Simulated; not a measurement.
# VCl₂O: which moments are parallel?

VCl₂O in the orthorhombic space group Immm. Collinear spins, PBEsol+U. Arrows show the moments; their direction in space is only a way to draw them. Other atoms are drawn small. Thin lines mark a cell that repeats in the calculation.

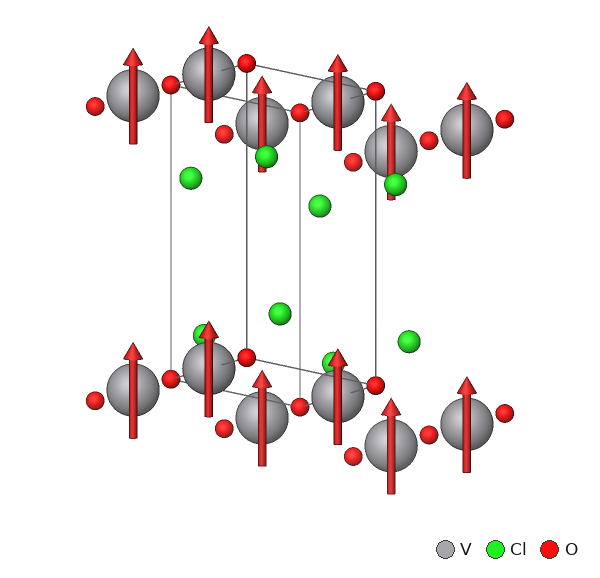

The V atoms carry 0.87 μB each, as the program attributes them to the atoms. Weaker moments, up to 0.14 μB on O, have no arrow. The cell that ran holds one such atom, so the moments of all V atoms are parallel by construction. Whether this order is the lowest in energy takes runs of other orders to tell.

Measured cost: 21 s on 4 threads of Arm Neoverse N1, shared host (SCF, PBEsol+U, spin-polarised, VCl2O, 4 atoms, k-mesh 10×10×10, cutoff 420 eV).
